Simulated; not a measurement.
# Run report: InAg₃, single-point calculation

InAg₃ (Pm-3m, 4 atoms in the cell), computed with DFT LDA, scalar-relativistic, plane waves, PAW, no spin polarisation.

The structure derives from an entry of the Crystallography Open Database. It belongs to a series of runs on one base structure; here: volume × 1.02, shape and atoms relaxed.

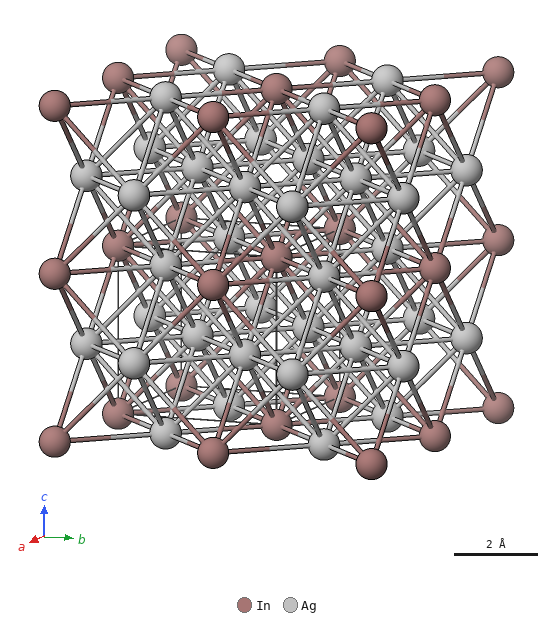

Figure 1. The input geometry (ball-and-stick view of the cell of the calculation, repeated 2 × 2 × 2, seen slightly off an axis). An atom can appear more than once, as a periodic image. Near neighbours in the periodic cell (some may lie outside the picture): In has 12 Ag at 2.91 Å; Ag has 8 Ag at 2.91 Å and 4 In at 2.91 Å.

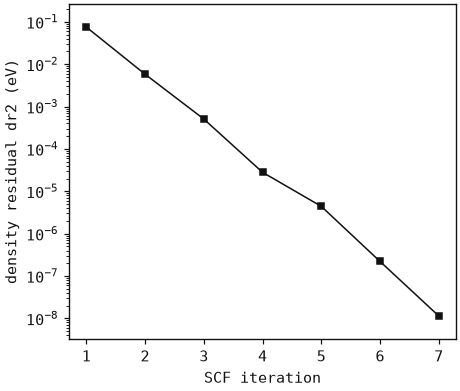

Figure 2. Convergence of the self-consistent field: density residual dr2 against the SCF iteration. The residual falls at every step.

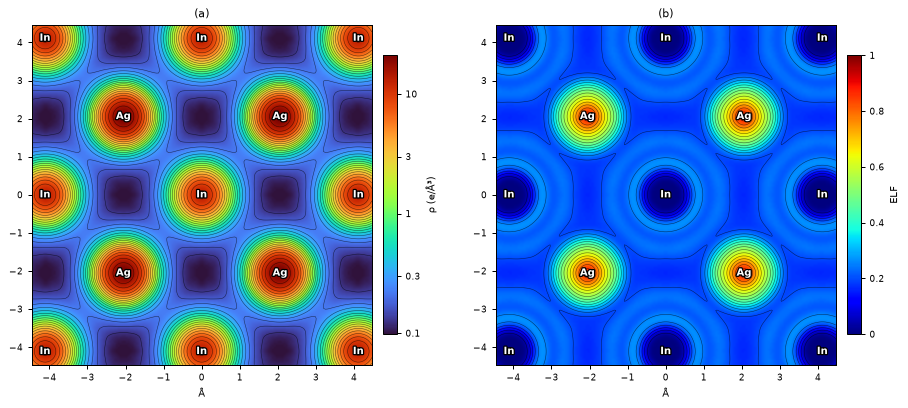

Figure 3. (a) valence charge density (pseudo); (b) electron localisation function on the (100) plane of the conventional cell. The section cuts through In and Ag sites. In–Ag (2.91 Å): the density is about 0.22 e/Å³ at the midpoint; the ELF is about 0.25 at the midpoint; no localised pair between them. Away from the nuclei the density in this plane falls to 0.1 e/Å³ at its lowest. The strong features right at Ag lie inside the PAW spheres (semicore, d or f shells) and say nothing about bonding. Core electrons are frozen (PAW), so the fields are smoothed inside the atomic spheres.

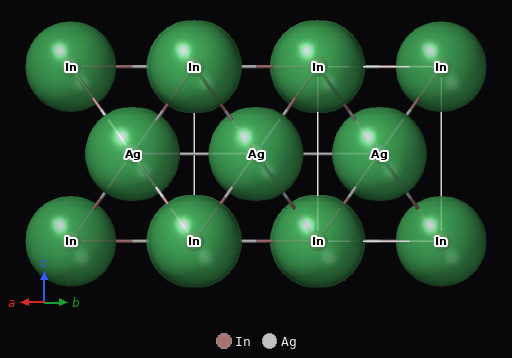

Figure 4. Isosurface of the valence charge density (pseudo) at 0.4 e/Å³ (green), seen along [110]. Sticks mark near contacts. The outline is the cell set on symmetry axes. At this value the density breaks into separate islands; it holds about 85 % of the electrons treated as valence (semicore included). It is pinched off along the In–Ag (2.91 Å) and Ag–Ag (2.91 Å) contacts. On the grid the lowest density along these lines, outside the cores, is 0.22 e/Å³ (In–Ag, 2.91 Å) and 0.22 e/Å³ (Ag–Ag, 2.91 Å).

The input and output of the run follow.

### The input
```yaml
crystal:
  lattice:
    - [4.1139440699, 0.0, 0.0]
    - [0.0, 4.1139440699, 0.0]
    - [0.0, 0.0, 4.1139440699]
  atoms:
    - { symbol: In, position: [0.0, 0.0, 0.0] }
    - { symbol: Ag, position: [0.0, 0.5, 0.5] }
    - { symbol: Ag, position: [0.5, 0.0, 0.5] }
    - { symbol: Ag, position: [0.5, 0.5, 0.0] }
basis:
  ecutwfc: 420
kpoints:
  mp_grid: { grid: [10, 10, 10] }
hamiltonian:
  xc: lda
scf:
  occupations: { method: fermi_dirac, width: 0.15 }
output:
  forces: true
  stress: true
  eigenvalues: true
  write_density: true
  write_potential: true
  elf: true
  volumetric_format: npy
```

Launch command:
```bash
dft run input.yaml --threads 1 --pin off --max-ram 3072MiB --backend cpu --events-out ev --progress --plain --runs-dir out
```

### The program's output
```
band count auto-derived: 43 (N_el = 70.0; filled up to band 35; 42 by the electrons, moments and atoms)
Engine: dft, aarch64-unknown-linux-gnu
Pseudopotentials: kind: paw
Pseudopotential: In, paw, valence charge 13, recommended cutoff 420 eV (normal), In.paw
Pseudopotential: Ag, paw, valence charge 19, recommended cutoff 420 eV (normal), Ag.paw
Functional definition: SPW92
  exchange = slater_x
  correlation = pw_c
Crystal: 4 atoms, lattice volume = 69.627 Å³
Basis set: ecut = 420 eV, 1357 PW (Γ)
Bands: 43, of which v1, the nominal top of the filled ones, is band 35 counted from 1 (34 counted from 0)
Symmetry: 48 space group operations
Space group: Pm-3m (ITA 221), of the structure as read, at distance tolerance 4.1e-5 Å
k-points: 56 of 1000
Non-local potential: In, projectors of the file, l = 0: 2, l = 1: 2, l = 2: 2, l = 3: 2
Non-local potential: Ag, projectors of the file, l = 0: 3, l = 1: 2, l = 2: 2, l = 3: 1
PAW form: soft (Blöchl's): semilocal exchange-correlation on the pseudo side does not see the compensation charge
PAW frozen core: In, regenerated for the run's functional, and the local potential with it (the file was generated under x = pbe(κ = 0.804, μ = 0.2195149727645171), c = pbe(β = 0.06672455060314922))
PAW frozen core: Ag, regenerated for the run's functional, and the local potential with it (the file was generated under x = pbe(κ = 0.804, μ = 0.2195149727645171), c = pbe(β = 0.06672455060314922))
PAW one-centre angular grid: In, 590 points (default); XC on 64 Gauss nodes
PAW one-centre angular grid: Ag, 590 points (default); XC on 64 Gauss nodes
Initial density: superposition of atomic densities (neutral atoms: chi_scale 0, normalization atom), corrected by the library's trained network
Initial wavefunctions: pseudopotential atomic-orbital guess
Functional: x = slater, c = lda
SCF iter   1: F=—  HF=-27831.941216 eV  |F-HF|=—  |Δ(HF+E_count)|=         —  Δρ=1.19e-2  dr2=7.55e-2  ethr=1.77e-3  ⟨swp⟩=6.4  Hψ=8489  notcnv=0  defer=28
preconditioner: auto → Kerker (q_TF=auto, 2.731 Å⁻¹)  [metal: Δε(μ)=0.016 eV  Ē_g=12.880 eV  σ=0.150 eV  W_gap=0.03  n_scr=26 (ndim 8)  ℏωp=30.2 eV  f_vac=0.000  D(μ)=1.07/eV (n_scr^D=6)]
SCF iter   2: F=—  HF=-27831.920014 eV  |F-HF|=—  |Δ(HF+E_count)|=   2.12e-2  Δρ=4.05e-3  dr2=5.82e-3  ethr=1.08e-4  ⟨swp⟩=2.7  Hψ=4622  notcnv=0  defer=24
SCF iter   3: F=—  HF=-27831.918159 eV  |F-HF|=—  |Δ(HF+E_count)|=   1.86e-3  Δρ=1.43e-3  dr2=5.09e-4  ethr=8.31e-6  ⟨swp⟩=2.5  Hψ=3244  notcnv=0  defer=24
SCF iter   4: F=—  HF=-27831.918041 eV  |F-HF|=—  |Δ(HF+E_count)|=   1.18e-4  Δρ=2.11e-4  dr2=2.81e-5  ethr=7.28e-7  ⟨swp⟩=2.8  Hψ=4325  notcnv=0  defer=24
SCF iter   5: F=—  HF=-27831.918038 eV  |F-HF|=—  |Δ(HF+E_count)|=   2.54e-6  Δρ=6.88e-5  dr2=4.42e-6  ethr=4.02e-8  ⟨swp⟩=2.1  Hψ=4312  notcnv=0  defer=24
SCF iter   6: F=—  HF=-27831.918037 eV  |F-HF|=—  |Δ(HF+E_count)|=   9.34e-7  Δρ=1.87e-5  dr2=2.21e-7  ethr=6.32e-9  ⟨swp⟩=2.2  Hψ=3032  notcnv=0  defer=24
SCF iter   7: F=-27831.918037 eV  HF=-27831.918037 eV  |F-HF|=7.29e-9  |Δ(HF+E_count)|=   6.03e-8  Δρ=3.37e-6  dr2=1.14e-8  ethr=1.43e-10  ⟨swp⟩=11.2  Hψ=14962  notcnv=0
SCF 1 converged in 7 iterations: F = -27831.918037 eV  dr2 = 1.14e-8
  greatest PAW one-centre occupation: 1.002 electrons in one spin orbital (limit 2), on the Ag atom at site 2 (counted from 0), in its partial waves of l = 0
SCF converged after 7 iterations
Free energy (F): -27831.918037 eV
Harris-Foulkes:  -27831.918037 eV  (|F-HF|=7.29e-9)
Internal energy: -27831.837460 eV  (E = F + TS)
E sigma→0 (E₀):  -27831.877749 eV
Entropy (-TS):   -0.080577 eV (-20.144 meV/atom)
Fermi energy:    16.875060 eV
--- Per-component energies (eV) ---
  E_band       = -697.837281
  E_kinetic    = 1828.567586
  E_local      = -7720.512782  (includes V_loc(G=0)·N_el)
  E_nonlocal   = 628.143902
  E_hartree    = 3457.627576
  E_xc         = -766.725694
  E_vxc        = -807.775809  (∫ρ·V_xc dr)
  E_paw        = -15325.481162  (= ΣΔE_a)
  E_vpaw       = -1541.508696  (= ΣTr[D̂ρ^β])
  E_aug_tail   = 0.000851  (compensation charges beyond the density's cutoff)
  E_ewald      = -9935.916696
  E_core_change = 2.458959  (= ΣΔE_core)
  E_smearing   = -0.080577  (= −TS)
  E_closure    = 0.000000  (closes the sum)
  Σ components = -27831.918037   (vs F -27831.918037, Δ=0.00e0)
--- Forces (eV/Å), atoms counted from 1 ---
  atom   1  In    -0.00000000    -0.00000000     0.00000000
  atom   2  Ag     0.00000000     0.00000000     0.00000000
  atom   3  Ag    -0.00000000    -0.00000000    -0.00000000
  atom   4  Ag     0.00000000    -0.00000000    -0.00000000
  max |Σ_I F_I| component: 8.49e-29 eV/Å
--- Stress (GPa, compression-positive) ---
       -2.250339       0.000000       0.000000
        0.000000      -2.250339       0.000000
        0.000000       0.000000      -2.250339
  P = ⅓ Tr σ = -2.2503 GPa (-22.503 kbar)
--- Band table (eV; the first three rows and the last of 56) ---
  k-point 0: bands = ["-75.4236", "-75.4081", "-75.4081", "-39.0143", "-39.0143", "-39.0143", "-38.9758", "-38.9758", "-38.9758", "-38.8816", "-38.8816", "-38.8816", "2.1197", "2.1197", "2.1597", "2.1597", "2.1597", "7.2031", "9.9683", "10.6640", "10.6640", "10.6640", "10.8998", "10.8998", "12.3025", "12.3025", "12.3025", "12.9494", "12.9494", "13.3076", "13.6076", "13.6076", "13.6076", "16.5446", "16.5446", "16.5446", "19.9899", "21.7454", "21.7454", "25.0284", "25.0284", "25.0284", "26.2045"]
  k-point 1: bands = ["-75.4232", "-75.4084", "-75.4081", "-39.0131", "-39.0131", "-39.0125", "-38.9761", "-38.9761", "-38.9758", "-38.8837", "-38.8825", "-38.8825", "2.1226", "2.1286", "2.1605", "2.1620", "2.1620", "7.3008", "10.0214", "10.6762", "10.6941", "10.6941", "10.8796", "10.9509", "12.2513", "12.2513", "12.2830", "12.8948", "12.9472", "13.2637", "13.4645", "13.4645", "13.6078", "15.8897", "16.8091", "16.8091", "20.2626", "21.7716", "22.2703", "24.8117", "24.9078", "24.9078", "25.8024"]
  k-point 2: bands = ["-75.4222", "-75.4094", "-75.4081", "-39.0096", "-39.0096", "-39.0073", "-38.9772", "-38.9772", "-38.9760", "-38.8893", "-38.8850", "-38.8850", "2.1302", "2.1517", "2.1627", "2.1682", "2.1682", "7.5895", "10.1706", "10.7096", "10.7798", "10.7798", "10.8074", "11.0975", "12.1231", "12.1231", "12.2304", "12.7390", "12.9349", "13.1419", "13.1428", "13.1428", "13.6080", "14.6687", "17.4836", "17.4836", "20.4152", "21.8565", "23.6166", "24.2479", "24.2479", "24.5314", "24.9414"]
  k-point 55: bands = ["-75.4132", "-75.4132", "-75.4132", "-39.0269", "-39.0269", "-39.0269", "-38.9929", "-38.9399", "-38.9399", "-38.9399", "-38.8637", "-38.8637", "2.1221", "2.1221", "2.1221", "2.2508", "2.2508", "8.8747", "10.6244", "10.6244", "10.6244", "11.5239", "11.5239", "11.5239", "12.4244", "12.4244", "12.4244", "12.5396", "12.5396", "13.3775", "13.3775", "13.3775", "14.4311", "14.4311", "14.4311", "15.9432", "16.5325", "18.8723", "18.8723", "18.8723", "30.3999", "30.3999", "30.3999"]
```

### Key numbers

```json
{"quantity": "outcome", "value": "converged"}
{"quantity": "space group (tolerance 0.01 Å)", "value": "Pm-3m (221)"}
{"quantity": "electrons treated", "value": "70"}
{"quantity": "free energy", "value": "−27831.9180 eV"}
{"quantity": "Fermi energy", "value": "16.875 eV"}
{"quantity": "gap on the k-point mesh", "value": "none (metallic)"}
{"quantity": "pressure", "value": "−2.25 GPa"}
{"quantity": "largest force (length of the vector)", "value": "under 0.001 eV/Å"}
{"quantity": "hardware", "value": "1 thread of Arm Neoverse V2, 24 GiB of memory available, shared host"}
{"quantity": "wall time", "value": "9.7 s"}
{"quantity": "peak memory", "value": "0.4 GiB"}
```

Results for this metal are sensitive to the k-point mesh.
